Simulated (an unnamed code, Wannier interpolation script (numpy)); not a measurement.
# Strain and the Hall conductivities of FeNi, part 2 of 2

How sensitive is the Hall response of FeNi to the lattice?

unnamed code; PBE, plane waves, spinors with spin–orbit coupling; Wannier interpolation.

So far. Step 5 (SCF on spinors, the unnamed code): The run ends ferromagnetic, in the typed pattern. Step 6 (Overlaps and projections): The run wrote the overlaps, projections and energies for the next step.

## (7) Interpolation on dense meshes

Level of this step: Wannier interpolation of PBE plane-wave DFT on spinors with spin-orbit coupling, norm-conserving fully relativistic potentials; rigid bands, intrinsic parts; majority spin along the axis (Wannier interpolation script (numpy)).

The script again builds its own model from the overlaps and sums it.

berry.in reads:

```
seed = w
model = projections
fermi_energy = 18.65152
temperature = 300
threads = 2
electrons = 18
moments = -0.000 -0.000 2.621  0.000 0.000 0.726
meshes = 12 12 8  30 30 20  42 42 28
reduce_mesh = true
outer_window = 9.46 65.84
frozen_window = 9.46 21.65
subspace_iterations = 15
spread_steps = 150
start = atomic
broadening = 0.2
plane = -0.5 -0.5 -0.0  1 0 0  0 1 0
plane_points = 61
node_window = 0.2
node_mesh = 14
tight_binding_limit = true
bands_file = bands.tsv
path = 0 0 0  -0.5 0.5 0  -0.38150961 0.61849039 0  0.38150961 0.38150961 0  0 0 0  0 0 0.5
check_window = 1.5
```

The run is started by

```sh
$ python berry.py berry.in
```

Numbers of over 12 decimals in the logs are rounded to 6 here.

Log:

```text
Wannier interpolation of Berry-phase quantities

 bands 86, functions 36, k-points 144 (6 6 4), neighbours 8
 states in the outer window: 56 to 69; frozen: 20 to 24
 subspace: Omega_I = 20.0376 A^2 after 15 iterations; least singular value of the projections 6.90e-02; spread descent 46 steps; share on the trial orbitals 0.9907
 total spread 32.5569 A^2
   n      centre (A)                     spread (A^2)
   1    0.0000    0.0000    0.0000     1.3404
   2    0.0000    0.0000    0.0000     1.3652
   3    0.0000    0.0000    0.0000     1.5472
   4    0.0000    0.0000    0.0000     1.6023
   5    0.0000    0.0000    0.0000     1.5366
   6    0.0000    0.0000    0.0000     1.5978
[...]
sums are averaged over 8 operations of the point group (4 with time reversal)
 Fermi level of the model for 18 electrons at 300 K: 18.6216 eV (-30 meV from the typed one)

 bands on the path within 1.5 eV of the Fermi level: miss against the run's own, r.m.s. 5.9 meV, largest 65 meV (1409 levels)
 model ready after 22 s

 anomalous Hall conductivity at the Fermi level (S/cm)
   mesh            T = 0: yz          zx          xy    |  T: yz          zx          xy       seconds   points summed
   12   12    8          0.0         0.0      -235.9  |         0.0         0.0      -260.9       1.9      1152
   30   30   20          0.0         0.0      -627.5  |         0.0         0.0      -434.9       5.9      3888
   42   42   28          0.0         0.0      -359.4  |         0.0         0.0      -443.2      13.3      9216
 mesh 12 12 8: spin Hall z:xy x:yz y:zx      34.7     901.5     241.5; orbital     854.1    2435.2    1421.0; Nernst   0.000   0.000   0.314
 mesh 30 30 20: spin Hall z:xy x:yz y:zx     -71.8     353.3     397.5; orbital     819.8    2561.9    1422.0; Nernst   0.000   0.000   0.625
 mesh 42 42 28: spin Hall z:xy x:yz y:zx       7.8     710.2     389.4; orbital     702.5    1688.3    1433.4; Nernst   0.000   0.000   1.084
 without the off-diagonal position elements, mesh 30 30 20, at T:         0.0         0.0      -430.5
 largest part removed by the averaging on the shifted mesh 12 12 8 (noise of model and mesh): ahc 13, shc 151, ohc 330

 at the Fermi level, T = 300 K: states below 18.002, density of states 1.783 /eV a cell
 anomalous Nernst conductivity yz zx xy (A/(m K)):     0.000     0.000     1.084
 plasma energies xx yy zz (eV):    6.632    6.745    6.005
 spin moment of the model (muB):    0.000    0.000    3.379
 orbital moment about the atoms (muB):   0.0000   0.0000   0.1053
 spin Hall conductivity ((hbar/e) S/cm); rows current, columns field
   x         0.0        0.0        0.0
             0.0        0.0      710.2
             0.0      -58.5        0.0
   y         0.0        0.0     -593.8
             0.0        0.0        0.0
           389.4        0.0        0.0
   z         0.0        7.8        0.0
           -29.8        0.0        0.0
             0.0        0.0        0.0
 orbital (atom-centred) Hall conductivity ((hbar/e) S/cm); rows current, columns field
   x         0.0        0.0        0.0
             0.0        0.0     1688.3
             0.0    -1452.3        0.0
   y         0.0        0.0    -1239.0
             0.0        0.0        0.0
          1433.4        0.0        0.0
   z         0.0      702.5        0.0
          -819.0        0.0        0.0
             0.0        0.0        0.0
[...]
curvature map on 61 x 61 points: largest |Omega| x y z (A^2)        0.0        0.0       24.6

 touching points of neighbouring bands within 0.2 eV: 31 found (17 s; the search isn't exhaustive)
    k (fractional)              lower band  E-EF (eV)  Chern number
  -0.4205   0.0859   0.0000       18      -0.140 line or unresolved
   0.0859  -0.4205   0.0000       18      -0.140 line or unresolved
  -0.4894   0.0144   0.5000       19      -0.082 line or unresolved
   0.0144  -0.4894   0.5000       19      -0.082 line or unresolved
   0.4356  -0.1275   0.0000       18       0.059 line or unresolved
  -0.1275   0.4356   0.0000       18       0.059 line or unresolved
   0.4524  -0.0374  -0.5000       18      -0.168 line or unresolved
  -0.0374   0.4524   0.5000       18      -0.168 line or unresolved
   0.0245  -0.4776   0.4973       17      -0.152 line or unresolved
  -0.4776   0.0245   0.4973       17      -0.152 line or unresolved
  -0.4203   0.1514  -0.5000       17      -0.186 line or unresolved
   0.1514  -0.4203  -0.5000       17      -0.186 line or unresolved
   0.3542  -0.4533   0.0000       16       0.020 line or unresolved
  -0.4533   0.3542   0.0000       16       0.020 line or unresolved
  -0.2973  -0.3157   0.0000       16      -0.140 line or unresolved
  -0.0219   0.4672  -0.4949       18      -0.193       -1
   0.4672  -0.0219  -0.4949       18      -0.193       -1
   0.4314  -0.1161   0.0000       18       0.003 line or unresolved
  -0.1161   0.4314   0.0000       18       0.003 line or unresolved
  -0.1573   0.0233   0.0000       19       0.085 line or unresolved
   0.0233  -0.1573   0.0000       19       0.085 line or unresolved
  -0.1320  -0.2357   0.5000       19       0.150 line or unresolved
  -0.2357  -0.1320   0.5000       19       0.150 line or unresolved
  -0.4890  -0.1893   0.5000       17       0.148 line or unresolved
  -0.1893  -0.4890   0.5000       17       0.148 line or unresolved
   0.2823   0.2991   0.0000       18       0.048 line or unresolved
  -0.0783  -0.0574   0.0000       19       0.014 line or unresolved
   0.1994  -0.1994  -0.1343       18       0.049 line or unresolved
  -0.1994   0.1994  -0.1343       18       0.049 line or unresolved
   0.1500   0.4579   0.5000       17       0.145 line or unresolved
   0.4579   0.1500   0.5000       17       0.145 line or unresolved

 done after 71 s
```

It took 72 s on 2 threads of Arm Neoverse V1, shared host; peak memory 0.69 GiB; 99 s of CPU time.

Counting electrons on the dense mesh moves the Fermi energy by -30 meV from the typed one; the mesh and smearing of the self-consistent run and the miss of the model all enter. All sums of the script use the moved value.

The model follows the run's bands within 1.5 eV of the Fermi energy to 5.9 meV r.m.s. and 65 meV at worst, inside the 50 and 400 meV that were set as limits.

On the meshes from coarse to fine the Hall conductivity along the spin axis at 300 K reads -261, -435 and -443 S/cm. The last step changes it by about 2 %.

On the meshes from coarse to fine the spin Hall component z:xy at 300 K reads 35, -72 and 8 (hbar/e) S/cm. The value is small, and the last step changes it by about 80.

## (8) The other members

The remaining members follow the same steps, on meshes that follow the cell. Their meshes and the values on the three meshes of the zone sum are listed; a run whose values don't stand shows the reason.

| run | SCF mesh | Wannier mesh | finest sum | net moment (μB) | Hall value where the run is magnetic, else spin Hall, on the three meshes |
| --- | --- | --- | --- | --- | --- |
| axial strain +0.040 | 9×9×5 | 6×6×4 | 42×42×28 | 3.25 | -665, -796, -691 |
| volume strain -0.060 | 9×9×6 | 6×6×4 | 42×42×28 | 3.21 | -757, -819, -850 |
| axial strain +0.020 | 9×9×5 | 6×6×4 | 42×42×28 | 3.26 | -499, -984, -579 |

## (9) The runs together

| run | Hall conductivity along the spin axis (S/cm) | spin Hall conductivity ((hbar/e) S/cm) | miss along the path near the Fermi energy, r.m.s. (eV) | core-minutes |
| --- | --- | --- | --- | --- |
| unstrained | -675 | -8 | 0.00545 | 12 |
| axial strain -0.040 | -443 | 8 | 0.00585 | 14 |
| axial strain +0.040 | -691 | -21 | 0.00881 | 12 |
| volume strain -0.060 | -850 | 12 | 0.00967 | 10 |
| axial strain +0.020 | -579 | -9 | 0.00679 | 18 |

The runs together. Anomalous Hall conductivity against shift of the Fermi energy, zero at the neutral filling:

| shift of the Fermi energy (eV) | unstrained (S/cm) | axial strain -0.040 (S/cm) | axial strain +0.040 (S/cm) | volume strain -0.060 (S/cm) | axial strain +0.020 (S/cm) |
| --- | --- | --- | --- | --- | --- |
| -1.5 | -878 | -521 | -408 | -1124 | -776 |
| -1.0 | -1112 | -947 | -343 | -623 | -537 |
| -0.5 | -691 | -747 | -1263 | -620 | -899 |
| 0.0 | -675 | -443 | -691 | -850 | -579 |
| 0.5 | -125 | -177 | 35.3 | -91.6 | -11.3 |
| 1.0 | 132 | -102 | -5.3 | 1.6 | 51.9 |
| 1.5 | 59.3 | 176 | -146 | -65.5 | -47.4 |

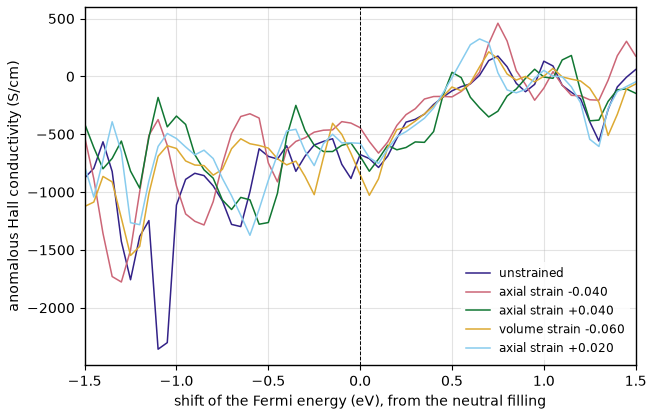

Anomalous Hall conductivity, plotted against shift of the Fermi energy.

## (10) What came out

| Property | Result |
| --- | --- |
| Hall conductivity along the spin axis, unstrained | -675 S/cm, in doubt |
| Hall conductivity along the spin axis, axial strain -0.040 | -443 S/cm |
| Hall conductivity along the spin axis, axial strain +0.040 | -691 S/cm, in doubt |
| Hall conductivity along the spin axis, volume strain -0.060 | -850 S/cm |
| Hall conductivity along the spin axis, axial strain +0.020 | -579 S/cm, in doubt |

**Reading.** The Hall conductivity along the spin axis spans -850 to -443, but some of these values are in doubt, so no trend is shown. Atoms moved with the cell and were not relaxed. In doubt for unstrained: the Hall value (not converged in the mesh) and the spin Hall value (not converged in the mesh; on the coarsest mesh the averaging over the point group removed a part that isn't small against it). In doubt for axial strain -0.040: the spin Hall value (not converged in the mesh; on the coarsest mesh the averaging over the point group removed a part that isn't small against it). In doubt for axial strain +0.040: the Hall value (not converged in the mesh) and the spin Hall value (not converged in the mesh; on the coarsest mesh the averaging over the point group removed a part that isn't small against it). In doubt for volume strain -0.060: the spin Hall value (not converged in the mesh; on the coarsest mesh the averaging over the point group removed a part that isn't small against it). In doubt for axial strain +0.020: the Hall value (not converged in the mesh) and the spin Hall value (not converged in the mesh; on the coarsest mesh the averaging over the point group removed a part that isn't small against it). The net moments of the self-consistent runs, an atom, are 1.63 μB (unstrained), 1.67 μB (axial strain -0.040), 1.63 μB (axial strain +0.040), 1.60 μB (volume strain -0.060) and 1.63 μB (axial strain +0.020). The last mesh step of the sums reaches 406 S/cm, and differences under that aren't resolved. Some of the Wannier steps also ran the program's own minimisation, which adds to their cost and isn't used in the sums. Axial strain changes the main axis by the stated share at fixed volume. Only the intrinsic part is computed; wherever there are carriers, scattering adds side-jump and skew parts of either sign. The typed magnetic state was kept; it was not shown to be the lowest, and a real sample may order otherwise. The cell comes from a database of computed structures and need not be a phase that has been made.

[Logs and program files are shortened in this print: banners, set-up blocks, solver, clock and traceback lines can be left out without a mark of their own.]

[Logs are printed without paths, hosts, clocks, repeated set-up lines and the standing remarks that a program may print on its own settings, such as how far it seeks lower states.]

[Hosts, paths, dates, database ids (printed as entryN), source tags and the programs' standing remarks are cut or masked in the printed files.]

[Where a cell is said to come from a database of computed structures, the database is the Materials Project.]

[Lattice constants of own cells that a recipe calls measured were typed without a cited source.]
